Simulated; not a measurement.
# Ga16As15N: the cost of one run

Method: DFT PBE, scalar-relativistic, plane waves, PAW.

3 further runs of the same task are left out: 3 set aside as unsound or not needed.

**1. The system as given**

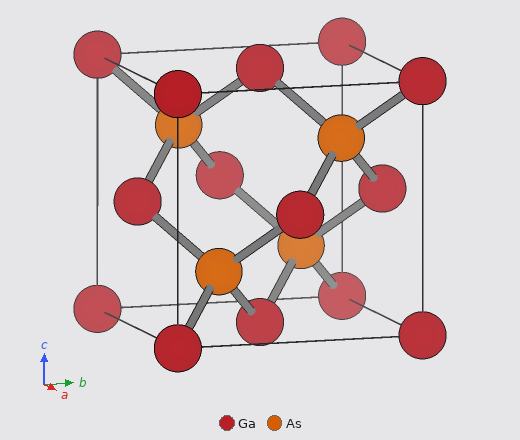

Start, viewed slightly off an axis; gallium red, arsenic orange. Atoms on the faces are drawn again on the opposite ones. The cell drawn here is the conventional one.

Structure file:

```
CELL_PARAMETERS angstrom
0.00000 2.87269 2.87269
2.87269 0.00000 2.87269
2.87269 2.87269 0.00000
ATOMIC_POSITIONS crystal
Ga 0.00000 0.00000 0.00000
As 0.25000 0.25000 0.25000
```

This cell was relaxed beforehand with the same method: volume 23.71 Å³/atom, gap on the mesh 0.16 eV.

The perfect supercell (rows 1 1 -3; -3 1 1; 1 1 1 in vectors of this cell) comes from an earlier run at this level (32 atoms, E(σ→0) -138237.7406 eV, gap 1.90 eV on its own mesh).

**2. The defect cell**

The atom at (0.250, 0.750, 0.250) of the supercell is replaced. The other atoms start on their ideal sites. Its neighbours are 4 Ga at 2.49 Å.

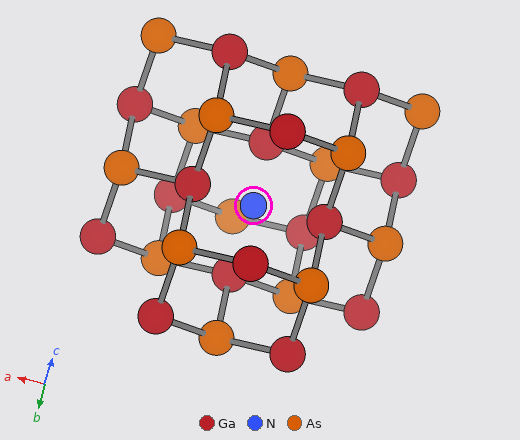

The defect cell at the start, seen from a free direction (gallium red, nitrogen blue, arsenic orange). The defect atom is ringed. Each atom of the cell is drawn once, in a box centred on the defect.

**3. Relaxation at the host's cell**

Contents of input.yaml:

```yaml
crystal:
  lattice:
    - [-5.7453846526, -5.7453846526, 5.7453846526]
    - [5.7453846526, -5.7453846526, -5.7453846526]
    - [5.7453846526, 5.7453846526, 5.7453846526]
  atoms:
    - { symbol: Ga, position: [0.25, 0.5, 0.25] }
    - { symbol: Ga, position: [0.0, 0.5, 0.5] }
    - { symbol: Ga, position: [0.5, 0.25, 0.25] }
    - { symbol: Ga, position: [0.25, 0.25, 0.5] }
    - { symbol: Ga, position: [0.0, 0.25, 0.75] }
    - { symbol: Ga, position: [0.75, 0.5, 0.75] }
    - { symbol: Ga, position: [0.5, 0.5, 0.0] }
    - { symbol: Ga, position: [0.0, 0.75, 0.25] }
    - { symbol: Ga, position: [0.75, 0.0, 0.25] }
    - { symbol: Ga, position: [0.5, 0.0, 0.5] }
    - { symbol: Ga, position: [0.25, 0.0, 0.75] }
    - { symbol: Ga, position: [0.0, 0.0, 0.0] }
    - { symbol: Ga, position: [0.75, 0.25, 0.0] }
    - { symbol: Ga, position: [0.75, 0.75, 0.5] }
    - { symbol: Ga, position: [0.5, 0.75, 0.75] }
    - { symbol: Ga, position: [0.25, 0.75, 0.0] }
    - { symbol: "N", position: [0.25, 0.75, 0.25] }
    - { symbol: As, position: [0.0, 0.75, 0.5] }
    - { symbol: As, position: [0.5, 0.5, 0.25] }
    - { symbol: As, position: [0.25, 0.5, 0.5] }
    - { symbol: As, position: [0.0, 0.5, 0.75] }
    - { symbol: As, position: [0.75, 0.75, 0.75] }
    - { symbol: As, position: [0.5, 0.75, 0.0] }
    - { symbol: As, position: [0.0, 0.0, 0.25] }
    - { symbol: As, position: [0.75, 0.25, 0.25] }
    - { symbol: As, position: [0.5, 0.25, 0.5] }
    - { symbol: As, position: [0.25, 0.25, 0.75] }
    - { symbol: As, position: [0.0, 0.25, 0.0] }
    - { symbol: As, position: [0.75, 0.5, 0.0] }
    - { symbol: As, position: [0.75, 0.0, 0.5] }
    - { symbol: As, position: [0.5, 0.0, 0.75] }
    - { symbol: As, position: [0.25, 0.0, 0.0] }
  host:
    lattice:
      - [0.0, 2.8726923263, 2.8726923263]
      - [2.8726923263, 0.0, 2.8726923263]
      - [2.8726923263, 2.8726923263, 0.0]
    atoms:
      - { symbol: Ga, position: [0.0, 0.0, 0.0] }
      - { symbol: As, position: [0.25, 0.25, 0.25] }
basis:
  ecutwfc: 420
  xc_grid: 2
kpoints:
  mp_grid: { grid: [2, 2, 2], shift: [0.5, 0.5, 0.5] }
hamiltonian:
  xc: pbe
scf:
  occupations: { method: gaussian, width: 0.02 }
output:
  forces: true
  stress: false
  eigenvalues: true
  charged_corrections: { defect_position: [0.25, 0.75, 0.25] }
  write_density: true
  write_potential: true
  elf: true
  volumetric_format: npy
relax:
  adjacent_minimum: "off"
  f_tol: 0.025
  max_steps: 60
```

Command:

```bash
dft run input.yaml --threads 8 --pin off --max-ram 22528MiB --backend cpu --events-out ev --progress --plain --runs-dir out
```

**Question.** How long does this run take on 8 threads of Intel Xeon Platinum 8488C (Sapphire Rapids), shared host, and how much memory does it need?

About 39 s, with a peak of 2.4 GiB.
